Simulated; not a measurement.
Single-point calculation, with input and output: C2H2BrF

System: C2H2BrF.
Method: RKS CAM-B3LYP-D4/def2-TZVPP.

The geometry comes from this level: PBE0-D4/def2-TZVP.

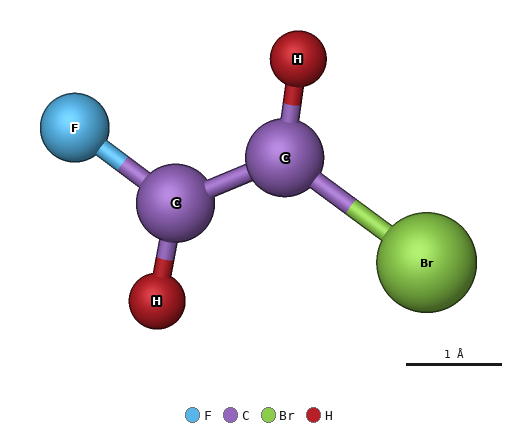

*The input geometry (ball-and-stick view, seen at an oblique angle).*

The input:
```yaml
crystal:
  periodic: [false, false, false]
  atoms:
    - {symbol: F, position_ang: [-0.316264, 1.798056, 0.111506]}
    - {symbol: C, position_ang: [0.067703, 0.604913, -0.343120]}
    - {symbol: C, position_ang: [-0.101783, -0.481131, 0.386230]}
    - {symbol: Br, position_ang: [0.432167, -2.160689, -0.239471]}
    - {symbol: H, position_ang: [0.510733, 0.641034, -1.330782]}
    - {symbol: H, position_ang: [-0.550354, -0.466082, 1.369438]}
basis:
  gaussian: {orbitals: def2-TZVPP}
hamiltonian: {xc: {name: CAM-B3LYP}, dispersion: d4}
output: {orbitals: {seedname: orbitals}}
```

Hardware: 2 threads of Arm Neoverse V1, 23 GiB of memory available, shared host.

Command:
```bash
dft run in.yaml --threads 2 --pin off --events-out ev --progress --plain --max-ram 4352MiB
```

What the program printed:
```
Functional definition: CAM-B3LYP
  name "CAM-B3LYP"
  cite "Yanai, Tew & Handy, Chem. Phys. Lett. 393, 51 (2004) doi:10.1016/j.cplett.2004.06.011"
  cite "Iikura, Tsuneda, Yanai & Hirao, J. Chem. Phys. 115, 3540 (2001) doi:10.1063/1.1383587"
  cite "Becke, Phys. Rev. A 38, 3098 (1988) doi:10.1103/PhysRevA.38.3098"
  cite "Lee, Yang & Parr, Phys. Rev. B 37, 785 (1988) doi:10.1103/PhysRevB.37.785"
  cite "Vosko, Wilk & Nusair, Can. J. Phys. 58, 1200 (1980) doi:10.1139/p80-159"
  parameter alpha = 0.19
  parameter beta = 0.46
  parameter omega = 0.33/bohr
  parameter ac = 0.81
  # Exact exchange under (alpha + beta erf(omega r))/r, Becke's under what is left of 1/r.
  exchange = (1 - alpha - beta)*b88_x + beta*b88_x_sr(omega) + alpha*exact_x + beta*exact_x_lr(omega)
  correlation = (1 - ac)*vwn5_c + ac*lyp_c
1047 factors; their error is unknown
207 factors; integrals over basis functions are off by at most 3.7e-5 eV
mean field evaluation 1: about -74869.7915 eV, gradient 3.4e1 eV
mean field evaluation 2: about -74870.1643 eV, gradient 3.1e1 eV
mean field evaluation 4: about -74872.0815 eV, gradient 1.5e0 eV
mean field evaluation 8: about -74872.0898 eV, gradient 3.8e-2 eV
mean field evaluation 16: about -74872.4214 eV, gradient 5.2e-5 eV
mean field -74872.42138178 eV, -2751.5107354305 hartree, gradient 5.2e-5 eV, S^2 0.000000; 0 other end points of the search recorded, 0 dependent functions left out
reference -74872.42148447 eV, -2751.5107392042 hartree; 29, 29 occupied and 140, 140 virtual orbitals, 1047 factors
Total energy: -74872.51129243 eV, -2751.5140395860 hartree
```

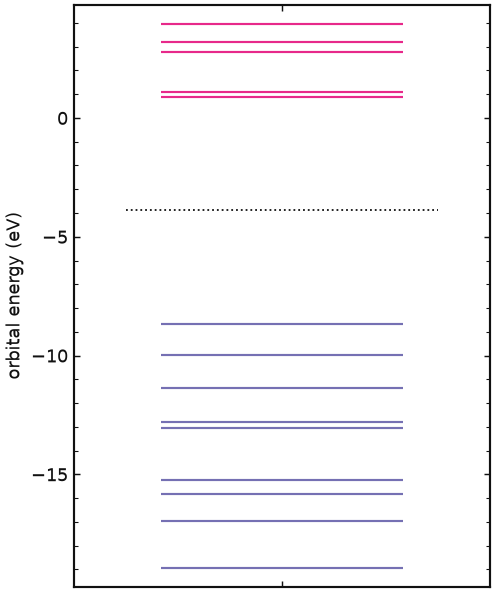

*Orbital energies near the frontier; the dotted line parts filled from empty levels, and levels within 0.02 eV of each other stand side by side.*

Highest filled −8.66 eV, lowest empty 0.88 eV, 9.54 eV apart.

Key numbers:

```tsv
quantity	value
outcome	converged
total energy	−74872.5113 eV
mean-field energy	−74872.4215 eV
dispersion energy	−0.0898 eV
SCF solution under orbital rotations	stable
HOMO	−8.66 eV
LUMO	0.88 eV
wall time	3.4 s (CPU time 6.5 s)
peak memory	0.4 GiB
```
